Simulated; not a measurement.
# Neighbours in CsBi₂, shell by shell

CsBi₂ (space group Fd3̄m, No. 227), with a = 9.425 Å. This is the relaxed structure, by PBEsol with D3(BJ) dispersion.

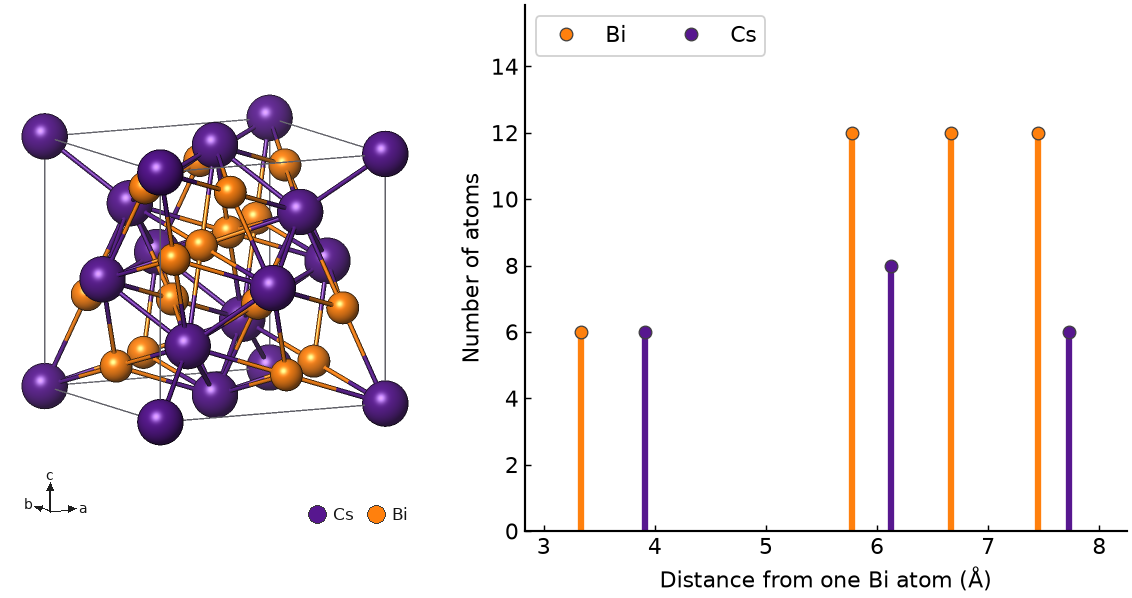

Counting outward from one Bi, the atoms come in shells: 6 Bi at 3.33 Å, 6 Cs at 3.91 Å, 12 Bi at 5.77 Å and 8 Cs at 6.12 Å. A pair distribution function has its peaks at these distances, each broadened by the atoms' motion. The nearest atoms are Bi themselves.

| distance (Å) | element | atoms |
| --- | --- | --- |
| 3.332 | Bi | 6 |
| 3.907 | Cs | 6 |
| 5.772 | Bi | 12 |
| 6.122 | Cs | 8 |
| 6.665 | Bi | 12 |
| 7.451 | Bi | 12 |
| 7.726 | Cs | 6 |

The run says nothing on whether this crystal structure is the stable one.

Cost of the run (cell relaxation, PBEsol+D3(BJ), CsBi2, 6 atoms, k-mesh 6×6×6, cutoff 420 eV): 5.5 s of wall time on 8 threads of Intel Xeon Platinum 8488C (Sapphire Rapids), shared host.
